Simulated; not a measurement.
# Single-point calculation, with input and output: C$_{2}$H$_{2}$Cl$_{2}$

C$_{2}$H$_{2}$Cl$_{2}$, SMILES C#C.ClCl, computed with RKS PBE0-D4/def2-TZVPPD.

The geometry is a complex of two molecules. The geometry comes from this level: PBE0-D4/def2-TZVP.

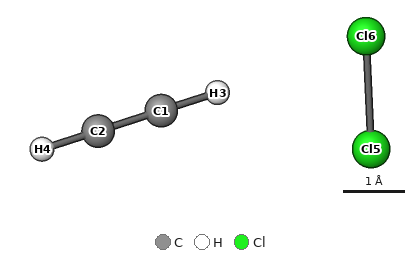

Fig. 1: The structure (ball-and-stick view, seen at a tilt; atoms are numbered from 1 in the order of the input). Bond lengths as drawn: Cl–Cl 1.98 Å, C–C 1.20 Å and C–H 1.06 to 1.07 Å.

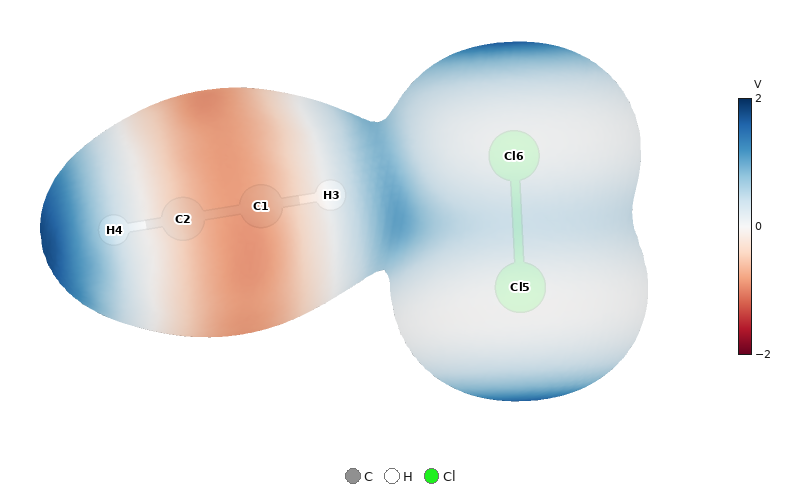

Fig. 2: The electrostatic potential painted on the density surface at 0.002 e/bohr³, seen face on; red is negative and blue positive.

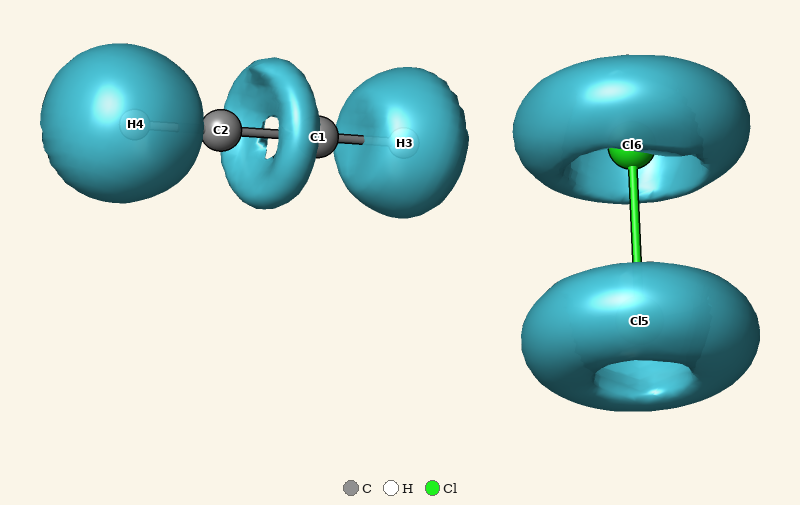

Fig. 3: Isosurface of the ELF at 0.85 (cyan), seen at a tilt. Only the valence region is drawn (cores and ρ < 0.01 e/Å³ removed). Values along some short contacts: Cl6···H3 (2.84 Å): the ELF is only about 0 between them (a non-bonded, intermolecular contact). C–C (1.20 Å): the ELF peaks at about 0.85 between the atoms (a multiple bond by its length, whose ELF region spreads away from the axis).

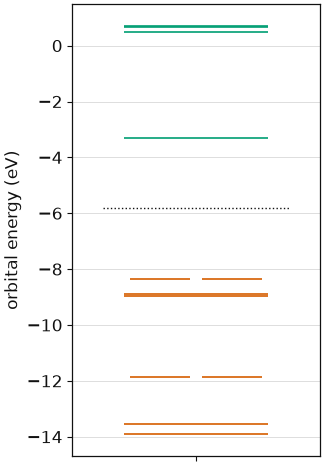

Fig. 4: Orbital energies near the frontier; the dotted line parts filled from empty levels, and levels within 0.02 eV of each other stand side by side. Highest filled −8.36 eV, lowest empty −3.30 eV, 5.06 eV apart.

The input that produced these results follows, with the program's output.

### Input file
```yaml
crystal:
  periodic: [false, false, false]
  atoms:
    - {symbol: C, position_ang: [0.015297, 0.086665, -0.907210]}
    - {symbol: C, position_ang: [-0.305739, 0.341308, -2.032117]}
    - {symbol: H, position_ang: [0.299014, -0.138134, 0.094793]}
    - {symbol: H, position_ang: [-0.590451, 0.566437, -3.033006]}
    - {symbol: Cl, position_ang: [-0.607265, -0.072975, 3.160975]}
    - {symbol: Cl, position_ang: [1.189244, -0.783402, 2.716666]}
basis:
  gaussian: {orbitals: "def2-TZVPPD.json"}
hamiltonian: {xc: pbe0, dispersion: d4}
output: {orbitals: {seedname: orbitals}}
```

Run as:
```bash
dft run in.yaml --threads 4 --pin off --events-out ev --progress --plain --max-ram 9574MiB
```

### The program's output
```
Functional definition: PBE0
  name "PBE0"
  cite "Adamo & Barone, J. Chem. Phys. 110, 6158 (1999) doi:10.1063/1.478522"
  cite "Perdew, Burke & Ernzerhof, Phys. Rev. Lett. 77, 3865 (1996) doi:10.1103/PhysRevLett.77.3865"
  parent pbe
  parameter a = 0.25
  parameter kappa = 0.804
  parameter beta = 0.06672455060314922
  exchange = (1 - a)*pbe_x(kappa = kappa, mu = beta*pi^2/3) + a*exact_x
  correlation = pbe_c(beta = beta)
1134 factors; their error is unknown
mean field evaluation 1: about -27135.0571 eV, gradient 4.2e1 eV
mean field evaluation 2: about -27135.0870 eV, gradient 4.0e1 eV
mean field evaluation 4: about -27139.1743 eV, gradient 1.1e0 eV
mean field evaluation 8: about -27139.1757 eV, gradient 5.6e-2 eV
mean field evaluation 16: about -27139.2486 eV, gradient 5.6e-5 eV
mean field -27139.24862446 eV, -997.3489913053 hartree, gradient 5.6e-5 eV, S^2 0.000000; 0 other end points of the search recorded, 0 dependent functions left out
reference -27139.24867270 eV, -997.3489930784 hartree; 24, 24 occupied and 186, 186 virtual orbitals, 1134 factors
Total energy: -27139.32443453 eV, -997.3517772742 hartree
```

### Key numbers

```json
{"quantity": "outcome", "value": "converged"}
{"quantity": "total energy", "value": "−27139.3244 eV"}
{"quantity": "mean-field energy", "value": "−27139.2487 eV"}
{"quantity": "dispersion energy", "value": "−0.0758 eV"}
{"quantity": "SCF solution under orbital rotations", "value": "stable"}
{"quantity": "HOMO", "value": "−8.36 eV"}
{"quantity": "LUMO", "value": "−3.30 eV"}
{"quantity": "hardware", "value": "4 threads of Intel Xeon @ 2.90GHz, 15 GiB of memory available, shared host"}
{"quantity": "wall time", "value": "3 s (CPU time 11 s)"}
{"quantity": "peak memory", "value": "0.41 GiB"}
```
